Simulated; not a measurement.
# Ionisation of In⁺: one atom, several choices of functional

Aim: the ionisation energy of In⁺ ([Kr] 4d10 5s2) to In²⁺ ([Kr] 4d10 5s1) for each choice of functional, and which comes nearest the tabulated value.

Program: a radial shooting solver on a logarithmic mesh, Libxc functionals. Level of theory: Dirac Kohn-Sham, spin-unpolarised, spherical densities, finite nucleus. These are calculated values, not measurements, unless marked.

## (1) The system

- element: indium (Z = 49)
- charge: +1
- electrons: 48
- configuration: [Kr] 4d10 5s2
- ion: In²⁺, [Kr] 4d10 5s1
- choices: OLYP; Wu-Cohen GGA; RPBE; PBE; B86b exchange with PBE correlation; revPBE; BLYP; HCTH/407; BP86; LDA (Slater exchange, Perdew-Zunger correlation); SOGGA

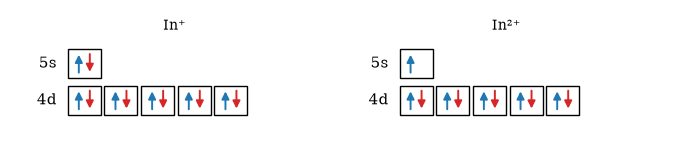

The shells outside the core, filled by Hund's rule for the drawing.

## (2) OLYP: In⁺

Settings of this run:

```text
Z 49
configuration [Kr] 4d10 5s2
relativity Dirac
functional optx,lyp
spin unpolarised
j_filling energy
nucleus finite rms 4.6156 fm
c 137.035999084
```

## (3) OLYP: In²⁺

Changes since step 2:

```diff
@@ -1,3 +1,3 @@
 Z 49
-configuration [Kr] 4d10 5s2
+configuration [Kr] 4d10 5s1
 relativity Dirac
```

## (4) Wu-Cohen GGA: In⁺

Settings of this run:

```text
Z 49
configuration [Kr] 4d10 5s2
relativity Dirac
functional wc,pbe
spin unpolarised
j_filling energy
nucleus finite rms 4.6156 fm
c 137.035999084
```

## (5) Wu-Cohen GGA: In²⁺

Changes since step 4:

```diff
@@ -1,3 +1,3 @@
 Z 49
-configuration [Kr] 4d10 5s2
+configuration [Kr] 4d10 5s1
 relativity Dirac
```

## (6) RPBE: In⁺

Settings of this run:

```text
Z 49
configuration [Kr] 4d10 5s2
relativity Dirac
functional rpbe,pbe
spin unpolarised
j_filling energy
nucleus finite rms 4.6156 fm
c 137.035999084
```

## (7) RPBE: In²⁺

Changes since step 6:

```diff
@@ -1,3 +1,3 @@
 Z 49
-configuration [Kr] 4d10 5s2
+configuration [Kr] 4d10 5s1
 relativity Dirac
```

## (8) PBE: In⁺

Settings of this run:

```text
Z 49
configuration [Kr] 4d10 5s2
relativity Dirac
functional pbe,pbe
spin unpolarised
j_filling energy
nucleus finite rms 4.6156 fm
c 137.035999084
```

## (9) PBE: In²⁺

Changes since step 8:

```diff
@@ -1,3 +1,3 @@
 Z 49
-configuration [Kr] 4d10 5s2
+configuration [Kr] 4d10 5s1
 relativity Dirac
```

## (10) B86b exchange with PBE correlation: In⁺

Settings of this run:

```text
Z 49
configuration [Kr] 4d10 5s2
relativity Dirac
functional b86_mgc,pbe
spin unpolarised
j_filling energy
nucleus finite rms 4.6156 fm
c 137.035999084
```

## (11) B86b exchange with PBE correlation: In²⁺

Changes since step 10:

```diff
@@ -1,3 +1,3 @@
 Z 49
-configuration [Kr] 4d10 5s2
+configuration [Kr] 4d10 5s1
 relativity Dirac
```

## (12) revPBE: In⁺

Settings of this run:

```text
Z 49
configuration [Kr] 4d10 5s2
relativity Dirac
functional pbe_r,pbe
spin unpolarised
j_filling energy
nucleus finite rms 4.6156 fm
c 137.035999084
```

## (13) revPBE: In²⁺

Changes since step 12:

```diff
@@ -1,3 +1,3 @@
 Z 49
-configuration [Kr] 4d10 5s2
+configuration [Kr] 4d10 5s1
 relativity Dirac
```

## (14) BLYP: In⁺

Settings of this run:

```text
Z 49
configuration [Kr] 4d10 5s2
relativity Dirac
functional b88,lyp
spin unpolarised
j_filling energy
nucleus finite rms 4.6156 fm
c 137.035999084
```

## (15) BLYP: In²⁺

Changes since step 14:

```diff
@@ -1,3 +1,3 @@
 Z 49
-configuration [Kr] 4d10 5s2
+configuration [Kr] 4d10 5s1
 relativity Dirac
```

## (16) HCTH/407: In⁺

Settings of this run:

```text
Z 49
configuration [Kr] 4d10 5s2
relativity Dirac
functional hcth_407
spin unpolarised
j_filling energy
nucleus finite rms 4.6156 fm
c 137.035999084
```

## (17) HCTH/407: In²⁺

Changes since step 16:

```diff
@@ -1,3 +1,3 @@
 Z 49
-configuration [Kr] 4d10 5s2
+configuration [Kr] 4d10 5s1
 relativity Dirac
```

## (18) BP86: In⁺

Settings of this run:

```text
Z 49
configuration [Kr] 4d10 5s2
relativity Dirac
functional b88,p86
spin unpolarised
j_filling energy
nucleus finite rms 4.6156 fm
c 137.035999084
```

## (19) BP86: In²⁺

Changes since step 18:

```diff
@@ -1,3 +1,3 @@
 Z 49
-configuration [Kr] 4d10 5s2
+configuration [Kr] 4d10 5s1
 relativity Dirac
```

## (20) LDA (Slater exchange, Perdew-Zunger correlation): In⁺

Settings of this run:

```text
Z 49
configuration [Kr] 4d10 5s2
relativity Dirac
functional lda,pz
spin unpolarised
j_filling energy
nucleus finite rms 4.6156 fm
c 137.035999084
```

## (21) LDA (Slater exchange, Perdew-Zunger correlation): In²⁺

Changes since step 20:

```diff
@@ -1,3 +1,3 @@
 Z 49
-configuration [Kr] 4d10 5s2
+configuration [Kr] 4d10 5s1
 relativity Dirac
```

## (22) SOGGA: In⁺

Settings of this run:

```text
Z 49
configuration [Kr] 4d10 5s2
relativity Dirac
functional sogga,pbe
spin unpolarised
j_filling energy
nucleus finite rms 4.6156 fm
c 137.035999084
```

## (23) SOGGA: In²⁺

Changes since step 22:

```diff
@@ -1,3 +1,3 @@
 Z 49
-configuration [Kr] 4d10 5s2
+configuration [Kr] 4d10 5s1
 relativity Dirac
```

**Question.** What will these runs give? Wanted: for each run, functional; E(In⁺); Δ-SCF; −ε(HOMO); <r> HOMO; error.

**Answer**, as computed:

| functional | E(In⁺) (hartree) | Δ-SCF (eV) | −ε(HOMO) (eV) | <r> HOMO (bohr) | error (eV) |
| --- | --- | --- | --- | --- | --- |
| OLYP | -5885.21458 | 18.841 | 14.560 | 2.495 | -0.03 |
| Wu-Cohen GGA | -5882.14193 | 19.297 | 15.008 | 2.465 | +0.43 |
| RPBE | -5883.20023 | 19.056 | 14.774 | 2.491 | +0.19 |
| PBE | -5882.87470 | 19.235 | 14.923 | 2.483 | +0.36 |
| B86b exchange with PBE correlation | -5883.56481 | 19.272 | 14.958 | 2.480 | +0.40 |
| revPBE | -5883.10894 | 19.085 | 14.802 | 2.485 | +0.21 |
| BLYP | -5883.49003 | 19.322 | 14.951 | 2.487 | +0.45 |
| HCTH/407 | -5886.63888 | 19.193 | 14.916 | 2.489 | +0.32 |
| BP86 | -5883.96000 | 19.440 | 15.134 | 2.471 | +0.57 |
| LDA (Slater exchange, Perdew-Zunger correlation) | -5877.67386 | 19.660 | 15.305 | 2.465 | +0.79 |
| SOGGA | -5879.83492 | 19.130 | 14.843 | 2.474 | +0.26 |

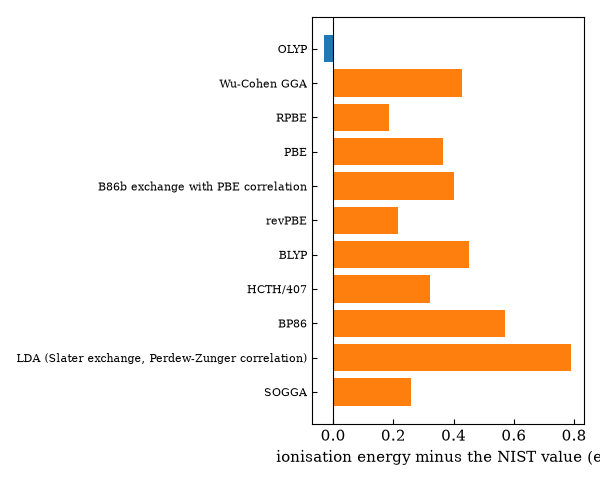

Each choice against the tabulated value.

What this shows: The NIST Atomic Spectra Database lists 18.870 eV (measured). The smallest miss is that of OLYP (-0.03 eV), the largest that of LDA (Slater exchange, Perdew-Zunger correlation) (+0.79 eV). The ionisation energies span 0.82 eV, the total energies of In⁺ 244 eV: most of the change in the total cancels in the difference. Spin polarisation and multiplet splitting are left out, so open shells lie too high by an amount that depends on their filling.

**Sources of the measured values.**

NIST Atomic Spectra Database reports: ionisation energy of In⁺ 18.8704 eV.

Cost: 22 timed runs behind this took 0.15 to 0.2 s of wall time each (median 0.16 s), on one thread (processor not recorded).
